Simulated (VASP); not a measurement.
# Band-edge properties of AlN, part 4 of 5

Aim: the gap of AlN, the masses at its band edges and their response to strain. The start is a computed cell from the Materials Project.

VASP 6.6.1, plane waves and PAW; the level of theory is named at each step.

So far, least gap on mesh and path (eV): step 3 (bands on a dense mesh) 3.19; step 6 (k-mesh 10×10×10, points per path segment 16) 3.19.

### 8. Bands of the strained cell, strain hydrostatic -0.5 %

Level of this step: PBEsol; plane waves and PAW (Al, N) (VASP).

The gap is read at the strained, relaxed geometry.

INCAR

```
SYSTEM = AlN
PREC = Accurate
ENCUT = 520
EDIFF = 1E-06
NELM = 100
ISMEAR = 0
SIGMA = 0.02
LREAL = .FALSE.
ALGO = Normal
GGA = PS
NBANDS = 16
LORBIT = 11
LWAVE = .FALSE.
LCHARG = .FALSE.
KPAR = 4
ISIF = 2
```

POSCAR

```
AlN
1.0
    0.0000000000      2.1730740300      2.1730740300
    2.1730740300      0.0000000000      2.1730740300
    2.1730740300      2.1730740300      0.0000000000
Al N
1 1
Direct
    0.0000000000      0.0000000000      0.0000000000
    0.7500000000      0.7500000000      0.7500000000
```

KPOINTS

```
Automatic mesh
0
Gamma
10 10 10
0 0 0
```

KPOINTS_OPT

```
Line mode
16
Line-mode
Reciprocal
  0.00000000   0.00000000   0.00000000 GAMMA
  0.50000000   0.00000000   0.50000000 X

  0.50000000   0.00000000   0.50000000 X
  0.50000000   0.25000000   0.75000000 W

  0.50000000   0.25000000   0.75000000 W
  0.37500000   0.37500000   0.75000000 K

  0.37500000   0.37500000   0.75000000 K
  0.00000000   0.00000000   0.00000000 GAMMA

  0.00000000   0.00000000   0.00000000 GAMMA
  0.50000000   0.50000000   0.50000000 L

  0.50000000   0.50000000   0.50000000 L
  0.62500000   0.25000000   0.62500000 U

  0.62500000   0.25000000   0.62500000 U
  0.50000000   0.25000000   0.75000000 W

  0.50000000   0.25000000   0.75000000 W
  0.50000000   0.50000000   0.50000000 L

  0.50000000   0.50000000   0.50000000 L
  0.37500000   0.37500000   0.75000000 K

  0.62500000   0.25000000   0.62500000 U
  0.50000000   0.00000000   0.50000000 X
```

The projector-augmented-wave data sets are Al and N (PBE family, release 64).

On the command line:

```console
$ mpirun -np 4 vasp_std
```

Log:

```text
[... set-up lines as in an earlier step ...]
 entering main loop
       N       E                     dE             d eps       ncg     rms          rms(c)
DAV:   1     0.108185355029E+02    0.10819E+02   -0.35890E+03  1512   0.416E+02
DAV:   2    -0.171499236907E+02   -0.27968E+02   -0.27068E+02  2064   0.116E+02
DAV:   3    -0.178635308562E+02   -0.71361E+00   -0.71316E+00  1928   0.159E+01
DAV:   4    -0.178672163373E+02   -0.36855E-02   -0.36854E-02  1992   0.126E+00
DAV:   5    -0.178672547625E+02   -0.38425E-04   -0.38425E-04  1968   0.116E-01    0.837E+00
DAV:   6    -0.156396371969E+02    0.22276E+01   -0.87785E+00  1912   0.112E+01    0.276E+00
DAV:   7    -0.156241207402E+02    0.15516E-01   -0.23778E-01  1808   0.287E+00    0.210E+00
DAV:   8    -0.156082960088E+02    0.15825E-01   -0.38505E-02  1880   0.126E+00    0.812E-01
DAV:   9    -0.156048844354E+02    0.34116E-02   -0.80469E-03  1960   0.444E-01    0.281E-01
DAV:  10    -0.156048570242E+02    0.27411E-04   -0.49628E-04  1880   0.128E-01    0.707E-02
DAV:  11    -0.156048604446E+02   -0.34204E-05   -0.36116E-05  2016   0.272E-02    0.217E-02
DAV:  12    -0.156048603553E+02    0.89315E-07   -0.11615E-06  1384   0.815E-03
   1 F= -.15604860E+02 E0= -.15604860E+02  d E =-.370928E-11
 Start KPOINTS_OPT (optional k-point list driver)
k-point batch [1-47\160]
       N       E                     dE             ncg
DAV:   1     0.153206149046E+04   -0.13129E+05     1512
DAV:   2     0.353926474224E+03   -0.11781E+04     2080
DAV:   3     0.322604625862E+03   -0.31322E+02     1928
DAV:   4     0.322422949092E+03   -0.18168E+00     1976
DAV:   5     0.322420777789E+03   -0.21713E-02     1952
DAV:   6     0.322420746960E+03   -0.30829E-04     1936
DAV:   7     0.322420746537E+03   -0.42309E-06     1728
[...]
k-point batch [142-160\160]
       N       E                     dE             ncg
DAV:   1     0.102087421507E+05   -0.66927E+04      616
DAV:   2     0.975857415738E+04   -0.45017E+03      840
DAV:   3     0.974735772674E+04   -0.11216E+02      792
DAV:   4     0.974728621373E+04   -0.71513E-01      792
DAV:   5     0.974728534672E+04   -0.86701E-03      800
DAV:   6     0.974728533486E+04   -0.11866E-04      776
DAV:   7     0.974728533470E+04   -0.15847E-06      728
```

Elapsed: 7.2 s, on 4 MPI ranks of AMD EPYC 9R45, shared host; peak memory 0.48 GiB; 24 s of CPU time.

Parts of OUTCAR (step 8):

```text
   NELECT =       8.0000    total number of electrons

 E-fermi :   6.1010

 k-point     1 :       0.0000    0.0000    0.0000
  band No.  band energies     occupation
      1      -9.0256      2.00000
      2       6.0210      2.00000
      3       6.0210      2.00000
      4       6.0210      2.00000
      5      10.2868      0.00000
      6      18.6376      0.00000
      7      18.6376      0.00000
      8      18.6376      0.00000
      9      23.7281      0.00000
    ...

  Total        0.5798692      0.5798692      0.5798692      0.0000000     -0.0000000      0.0000000
  in kB       45.2675545     45.2675545     45.2675545      0.0000000     -0.0000000      0.0000000
  external PRESSURE =      45.2675545 kB  Pullay stress =       0.0000000 kB

 POSITION                                       TOTAL-FORCE (eV/Angst)
 -----------------------------------------------------------------------------------
      0.00000      0.00000      0.00000        -0.000000     -0.000000     -0.000000
      3.25961      3.25961      3.25961         0.000000      0.000000      0.000000
 -----------------------------------------------------------------------------------
    total drift:                               -0.000000     -0.000000     -0.000000

  FREE ENERGIE OF THE ION-ELECTRON SYSTEM (eV)
  ---------------------------------------------------
  free  energy   TOTEN  =       -15.6048603553 eV

  energy  without entropy=      -15.6048603553  energy(sigma->0) =      -15.60486036

[... 9 parts as in an earlier step ...]

[... 8 further parts left out ...]
```

This step gave:

| Quantity | Value |
| --- | --- |
| SCF cycles | 12 |
| bands | 16 |
| Fermi energy | 6.101 eV |
| pressure | 4.527 GPa |
| least gap on mesh and path | 3.193 eV |
| least direct gap on mesh and path | 4.266 eV |
| valence top at k | 0.025, 0.025, 0.05 |

Electronic bands along the path, in eV, zero at the valence-band top; v1 is the highest filled band, c1 the lowest empty one:

```
    point     v3     v2     v1    c1     c2
        Γ   0.00   0.00   0.00  4.27  12.62
        X  -4.99  -1.81  -1.81  3.19   8.57
        W  -3.82  -3.54  -2.77  5.98  11.36
        K  -4.33  -3.73  -1.39  5.07  10.10
        Γ   0.00   0.00   0.00  4.27  12.62
        L  -5.98  -0.48  -0.48  7.42   9.87
        U  -4.33  -3.73  -1.39  5.07  10.10
        W  -3.82  -3.54  -2.77  5.98  11.36
        L  -5.98  -0.48  -0.48  7.42   9.87
        K  -4.33  -3.73  -1.39  5.07  10.10
jump to U  -4.33  -3.73  -1.39  5.07  10.10
        X  -4.99  -1.81  -1.81  3.19   8.57
```

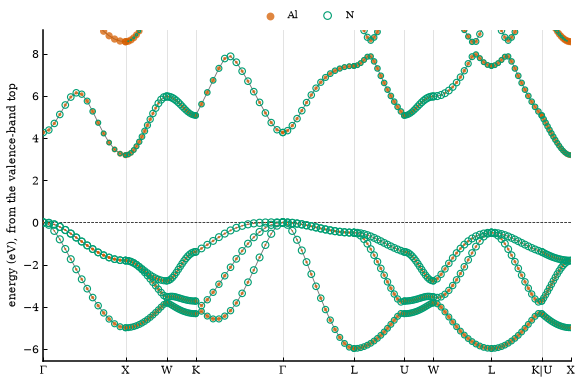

Electronic bands along the path; dots are coloured as in the legend, and their area grows with the weight.

The value for the least gap on mesh and path stays at 3.19 eV, as in step 6 (changed since: strain hydrostatic -0.5 %).

### 9. Strained cell, atoms relaxed, strain hydrostatic 0.5 %

INCAR: that of step 8 with these lines changed.

```diff
@@ -10,3 +10,3 @@
 GGA = PS
-NBANDS = 16
+NBANDS = 10
 LORBIT = 11
@@ -15,2 +15,5 @@
 KPAR = 4
+IBRION = 2
+NSW = 30
 ISIF = 2
+EDIFFG = -0.003
```

POSCAR

```
AlN
1.0
    0.0000000000      2.1949139700      2.1949139700
    2.1949139700      0.0000000000      2.1949139700
    2.1949139700      2.1949139700      0.0000000000
Al N
1 1
Direct
    0.0000000000      0.0000000000      0.0000000000
    0.7500000000      0.7500000000      0.7500000000
```

KPOINTS is that of step 8.

On the command line:

```console
$ mpirun -np 4 vasp_std
```

Log:

```text
[... set-up lines as in an earlier step ...]
 entering main loop
       N       E                     dE             d eps       ncg     rms          rms(c)
DAV:   1     0.101827289786E+02    0.10183E+02   -0.38354E+03   964   0.656E+02
DAV:   2    -0.168571916950E+02   -0.27040E+02   -0.25968E+02  1126   0.140E+02
DAV:   3    -0.178090679923E+02   -0.95188E+00   -0.95045E+00  1122   0.259E+01
DAV:   4    -0.178141342663E+02   -0.50663E-02   -0.50660E-02  1070   0.205E+00
[...]
DAV:   9    -0.156105138959E+02    0.74299E-03   -0.20090E-03  1064   0.299E-01    0.219E-01
DAV:  10    -0.156105415586E+02   -0.27663E-04   -0.18984E-04  1032   0.980E-02    0.237E-02
DAV:  11    -0.156105415306E+02    0.28081E-07   -0.10046E-06  1034   0.997E-03
   1 F= -.15610542E+02 E0= -.15610542E+02  d E =-.156105E+02
[...]
reached required accuracy - stopping structural energy minimisation
```

It took 2.2 s on 4 MPI ranks; peak memory 0.42 GiB.

OUTCAR, selected parts (step 9):

```text
  Total       -0.2221603     -0.2221603     -0.2221603      0.0000000      0.0000000     -0.0000000
  in kB      -16.8304055    -16.8304055    -16.8304055      0.0000000      0.0000000     -0.0000000
  external PRESSURE =     -16.8304055 kB  Pullay stress =       0.0000000 kB

 POSITION                                       TOTAL-FORCE (eV/Angst)
 -----------------------------------------------------------------------------------
      0.00000      0.00000      0.00000         0.000000      0.000000      0.000000
      3.29237      3.29237      3.29237        -0.000000     -0.000000     -0.000000
 -----------------------------------------------------------------------------------
    total drift:                               -0.000000     -0.000000     -0.000000

  FREE ENERGIE OF THE ION-ELECTRON SYSTEM (eV)
  ---------------------------------------------------
  free  energy   TOTEN  =       -15.6105415306 eV

  energy  without entropy=      -15.6105415306  energy(sigma->0) =      -15.61054153

[... 2 parts as in an earlier step ...]

[... 2 further parts left out ...]
[key lines of the parts left out:]
E-fermi :   5.8703
```

The forces vanish from the start, and no atom moves.

### 10. Bands of the strained cell, strain hydrostatic 0.5 %

INCAR: that of step 9 with these lines changed.

```diff
@@ -10,3 +10,3 @@
 GGA = PS
-NBANDS = 10
+NBANDS = 16
 LORBIT = 11
@@ -15,5 +15,2 @@
 KPAR = 4
-IBRION = 2
-NSW = 30
 ISIF = 2
-EDIFFG = -0.003
```

POSCAR is that of step 9.

KPOINTS is that of step 9.

KPOINTS_OPT is that of step 8.

On the command line:

```console
$ mpirun -np 4 vasp_std
```

Log:

```text
[... set-up lines as in an earlier step ...]
 entering main loop
       N       E                     dE             d eps       ncg     rms          rms(c)
DAV:   1     0.106679786244E+02    0.10668E+02   -0.34130E+03  1512   0.406E+02
DAV:   2    -0.170601665890E+02   -0.27728E+02   -0.26788E+02  2032   0.115E+02
DAV:   3    -0.178099379843E+02   -0.74977E+00   -0.74921E+00  1936   0.160E+01
DAV:   4    -0.178141488314E+02   -0.42108E-02   -0.42107E-02  1984   0.134E+00
[...]
DAV:  10    -0.156105375671E+02    0.28536E-04   -0.51275E-04  1864   0.129E-01    0.597E-02
DAV:  11    -0.156105419553E+02   -0.43882E-05   -0.32492E-05  2088   0.256E-02    0.218E-02
DAV:  12    -0.156105417360E+02    0.21926E-06   -0.10402E-06  1216   0.775E-03
   1 F= -.15610542E+02 E0= -.15610542E+02  d E =-.602851E-27
 Start KPOINTS_OPT (optional k-point list driver)
k-point batch [1-47\160]
       N       E                     dE             ncg
DAV:   1     0.142108144273E+04   -0.14325E+05     1520
DAV:   2     0.268992243071E+03   -0.11521E+04     2096
DAV:   3     0.237180792986E+03   -0.31811E+02     1912
DAV:   4     0.236984232441E+03   -0.19656E+00     2048
DAV:   5     0.236981777289E+03   -0.24552E-02     1912
DAV:   6     0.236981741097E+03   -0.36191E-04     1992
DAV:   7     0.236981740577E+03   -0.52057E-06     1600
[...]
k-point batch [142-160\160]
       N       E                     dE             ncg
DAV:   1     0.106817842713E+05   -0.70637E+04      608
DAV:   2     0.102050348672E+05   -0.47675E+03      856
DAV:   3     0.101918250271E+05   -0.13210E+02      808
DAV:   4     0.101917310880E+05   -0.93939E-01      800
DAV:   5     0.101917298336E+05   -0.12544E-02      808
DAV:   6     0.101917298144E+05   -0.19198E-04      800
DAV:   7     0.101917298141E+05   -0.28264E-06      664
```

Run time: 7.2 s. Hardware: 4 MPI ranks; peak memory 0.49 GiB; 24 s of CPU time.

OUTCAR, selected parts (step 10):

```text
  Total       -0.2231812     -0.2231812     -0.2231812      0.0000000     -0.0000000      0.0000000
  in kB      -16.9077467    -16.9077467    -16.9077467      0.0000000     -0.0000000      0.0000000
  external PRESSURE =     -16.9077467 kB  Pullay stress =       0.0000000 kB

 POSITION                                       TOTAL-FORCE (eV/Angst)
 -----------------------------------------------------------------------------------
      0.00000      0.00000      0.00000        -0.000000     -0.000000     -0.000000
      3.29237      3.29237      3.29237         0.000000      0.000000      0.000000
 -----------------------------------------------------------------------------------
    total drift:                               -0.000000     -0.000000     -0.000000

  FREE ENERGIE OF THE ION-ELECTRON SYSTEM (eV)
  ---------------------------------------------------
  free  energy   TOTEN  =       -15.6105417360 eV

  energy  without entropy=      -15.6105417360  energy(sigma->0) =      -15.61054174

[... 2 parts as in an earlier step ...]

[... 1 further part left out ...]
[key lines of the parts left out:]
E-fermi :   5.8826
```

Electronic bands along the path, in eV, zero at the valence-band top; v1 is the highest filled band, c1 the lowest empty one:

```
    point     v3     v2     v1    c1     c2
        Γ   0.00   0.00   0.00  4.00  12.32
        X  -4.90  -1.77  -1.77  3.18   8.39
        W  -3.78  -3.44  -2.70  5.91  11.19
        K  -4.26  -3.64  -1.37  5.02   9.88
        Γ   0.00   0.00   0.00  4.00  12.32
        L  -5.85  -0.48  -0.48  7.15   9.66
        U  -4.26  -3.64  -1.37  5.02   9.88
        W  -3.78  -3.44  -2.70  5.91  11.19
        L  -5.85  -0.48  -0.48  7.15   9.66
        K  -4.26  -3.64  -1.37  5.02   9.88
jump to U  -4.26  -3.64  -1.37  5.02   9.88
        X  -4.90  -1.77  -1.77  3.18   8.39
```

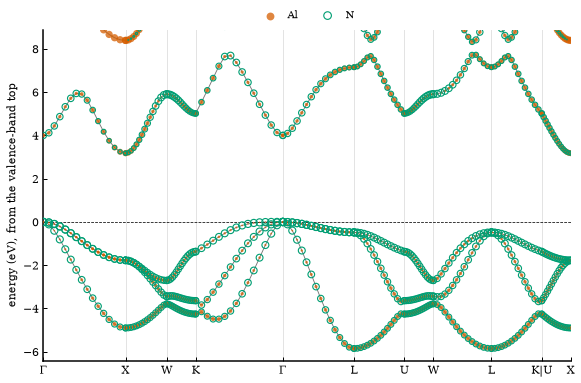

Electronic bands along the path; dots are coloured as in the legend, and their area grows with the weight.

For the least gap on mesh and path, step 6 gave 3.19 eV; this run, with strain hydrostatic 0.5 %, gives 3.18 eV.

### 11. Strained cell, atoms relaxed, strain along x -0.5 %

INCAR: that of step 10 with these lines changed.

```diff
@@ -10,3 +10,3 @@
 GGA = PS
-NBANDS = 16
+NBANDS = 10
 LORBIT = 11
@@ -15,2 +15,5 @@
 KPAR = 4
+IBRION = 2
+NSW = 30
 ISIF = 2
+EDIFFG = -0.003
```

POSCAR

```
AlN
1.0
    0.0000000000      2.1839940000      2.1839940000
    2.1730740300      0.0000000000      2.1839940000
    2.1730740300      2.1839940000      0.0000000000
Al N
1 1
Direct
    0.0000000000      0.0000000000      0.0000000000
    0.7500000000      0.7500000000      0.7500000000
```

KPOINTS is that of step 10.

On the command line:

```console
$ mpirun -np 4 vasp_std
```

Log:

```text
[... set-up lines as in an earlier step ...]
 entering main loop
       N       E                     dE             d eps       ncg     rms          rms(c)
DAV:   1     0.103472419739E+02    0.10347E+02   -0.39716E+03  2072   0.668E+02
DAV:   2    -0.169954440119E+02   -0.27343E+02   -0.26306E+02  2520   0.141E+02
DAV:   3    -0.178471940727E+02   -0.85175E+00   -0.85087E+00  2380   0.250E+01
DAV:   4    -0.178515708035E+02   -0.43767E-02   -0.43765E-02  2296   0.193E+00
[...]
DAV:   9    -0.156092979646E+02    0.71693E-03   -0.19580E-03  2318   0.296E-01    0.220E-01
DAV:  10    -0.156093248206E+02   -0.26856E-04   -0.18118E-04  2234   0.961E-02    0.227E-02
DAV:  11    -0.156093248803E+02   -0.59656E-07   -0.96736E-07  2196   0.981E-03
   1 F= -.15609325E+02 E0= -.15609325E+02  d E =-.156093E+02
[...]
reached required accuracy - stopping structural energy minimisation
```

Run time: 3.2 s. Hardware: 4 MPI ranks; peak memory 0.47 GiB.

From OUTCAR (step 11):

```text
  Total        0.3616690      0.2802761      0.2802761     -0.0000000      0.0000000     -0.0000000
  in kB       27.9521023     21.6615341     21.6615341     -0.0000000      0.0000000     -0.0000000
  external PRESSURE =      23.7583901 kB  Pullay stress =       0.0000000 kB

 POSITION                                       TOTAL-FORCE (eV/Angst)
 -----------------------------------------------------------------------------------
      0.00000      0.00000      0.00000        -0.000000     -0.000000     -0.000000
      3.25961      3.27599      3.27599         0.000000      0.000000      0.000000
 -----------------------------------------------------------------------------------
    total drift:                               -0.000000     -0.000000     -0.000000

  FREE ENERGIE OF THE ION-ELECTRON SYSTEM (eV)
  ---------------------------------------------------
  free  energy   TOTEN  =       -15.6093248803 eV

  energy  without entropy=      -15.6093248803  energy(sigma->0) =      -15.60932488

[... 1 part as in an earlier step ...]

[... 3 further parts left out ...]
[key lines of the parts left out:]
E-fermi :   6.0166
```

The run keeps the 8 symmetry operations of its start, so it cannot find a distortion of lower symmetry.

The forces vanish from the start, and no atom moves.

### 12. Bands of the strained cell, strain along x -0.5 %

INCAR: that of step 11 with these lines changed.

```diff
@@ -10,3 +10,3 @@
 GGA = PS
-NBANDS = 10
+NBANDS = 16
 LORBIT = 11
@@ -15,5 +15,2 @@
 KPAR = 4
-IBRION = 2
-NSW = 30
 ISIF = 2
-EDIFFG = -0.003
```

POSCAR is that of step 11.

KPOINTS is that of step 11.

KPOINTS_OPT

```
Line mode
16
Line-mode
Reciprocal
  0.00000000   0.00000000   0.00000000 GAMMA
  0.50000000   0.00000000   0.50000000 X

  0.50000000   0.00000000   0.50000000 X
  0.75251888   0.25251888   0.50000000 Y

  0.75251888   0.25251888   0.50000000 Y
  0.75251888   0.37625944   0.37625944 S

  0.75251888   0.37625944   0.37625944 S
  0.00000000   0.00000000   0.00000000 GAMMA

  0.00000000   0.00000000   0.00000000 GAMMA
  0.00000000  -0.50000000  -0.50000000 Z

  0.00000000  -0.50000000  -0.50000000 Z
  0.24748112  -0.37625944  -0.37625944 S1

  0.24748112  -0.37625944  -0.37625944 S1
  0.50000000   0.00000000   0.00000000 N

  0.50000000   0.00000000   0.00000000 N
  0.50000000  -0.25000000   0.25000000 P

  0.50000000  -0.25000000   0.25000000 P
  0.24748112  -0.50000000  -0.25251888 Y1

  0.24748112  -0.50000000  -0.25251888 Y1
  0.00000000  -0.50000000  -0.50000000 Z

  0.50000000   0.00000000   0.50000000 X
  0.50000000  -0.25000000   0.25000000 P
```

On the command line:

```console
$ mpirun -np 4 vasp_std
```

Log:

```text
[... set-up lines as in an earlier step ...]
 entering main loop
       N       E                     dE             d eps       ncg     rms          rms(c)
DAV:   1     0.113078918257E+02    0.11308E+02   -0.36262E+03  3280   0.416E+02
DAV:   2    -0.170668321269E+02   -0.28375E+02   -0.27372E+02  4464   0.114E+02
DAV:   3    -0.178471184675E+02   -0.78029E+00   -0.77969E+00  4192   0.163E+01
DAV:   4    -0.178515727629E+02   -0.44543E-02   -0.44542E-02  4400   0.136E+00
[...]
DAV:  10    -0.156093216460E+02    0.27898E-04   -0.50312E-04  4040   0.129E-01    0.664E-02
DAV:  11    -0.156093252536E+02   -0.36076E-05   -0.34355E-05  4464   0.265E-02    0.216E-02
DAV:  12    -0.156093251068E+02    0.14681E-06   -0.10949E-06  2832   0.796E-03
   1 F= -.15609325E+02 E0= -.15609325E+02  d E =-.179568E-45
 Start KPOINTS_OPT (optional k-point list driver)
k-point batch [1-102\176]
       N       E                     dE             ncg
DAV:   1     0.337474047029E+04   -0.26918E+05     3264
DAV:   2     0.806776081952E+03   -0.25680E+04     4496
DAV:   3     0.736498392672E+03   -0.70278E+02     4216
DAV:   4     0.736073364431E+03   -0.42503E+00     4320
DAV:   5     0.736068192059E+03   -0.51724E-02     4288
DAV:   6     0.736068117539E+03   -0.74521E-04     4240
DAV:   7     0.736068116485E+03   -0.10539E-05     3792
DAV:   8     0.736068116409E+03   -0.75849E-07     3352
k-point batch [103-176\176]
       N       E                     dE             ncg
DAV:   1     0.127630324042E+05   -0.25582E+05     2368
DAV:   2     0.109176689733E+05   -0.18454E+04     3344
DAV:   3     0.108708917580E+05   -0.46777E+02     3048
DAV:   4     0.108705905495E+05   -0.30121E+00     3216
DAV:   5     0.108705867556E+05   -0.37939E-02     3096
DAV:   6     0.108705867000E+05   -0.55628E-04     3104
DAV:   7     0.108705866992E+05   -0.78967E-06     2664
```

The job ended after 10 s (4 MPI ranks; peak memory 0.59 GiB; 34 s of CPU time).

OUTCAR, selected parts (step 12):

```text
  Total        0.3604382      0.2790512      0.2790512     -0.0000000      0.0000000     -0.0000000
  in kB       27.8569773     21.5668706     21.5668706     -0.0000000      0.0000000     -0.0000000
  external PRESSURE =      23.6635728 kB  Pullay stress =       0.0000000 kB

 POSITION                                       TOTAL-FORCE (eV/Angst)
 -----------------------------------------------------------------------------------
      0.00000      0.00000      0.00000         0.000000      0.000000      0.000000
      3.25961      3.27599      3.27599        -0.000000     -0.000000     -0.000000
 -----------------------------------------------------------------------------------
    total drift:                               -0.000000     -0.000000     -0.000000

  FREE ENERGIE OF THE ION-ELECTRON SYSTEM (eV)
  ---------------------------------------------------
  free  energy   TOTEN  =       -15.6093251068 eV

  energy  without entropy=      -15.6093251068  energy(sigma->0) =      -15.60932511

[... 1 part as in an earlier step ...]

[... 2 further parts left out ...]
[key lines of the parts left out:]
E-fermi :   6.1334
```

The run ends at a pressure of 2.37 GPa.

[end of part 4 of 5]

[Lines on the potential files, build, host, timing and source positions are cut from VASP's logs without a mark.]

[Logs are printed without paths, hosts, clocks, repeated set-up lines and the standing remarks that a program may print on its own settings, such as how far it seeks lower states.]

[Hosts, paths, dates, database ids (printed as entryN), source tags and the programs' standing remarks are cut or masked in the printed files.]

[In band tables of VASP the shares of atoms and orbitals are scaled to a sum of 1 inside the atoms' spheres.]
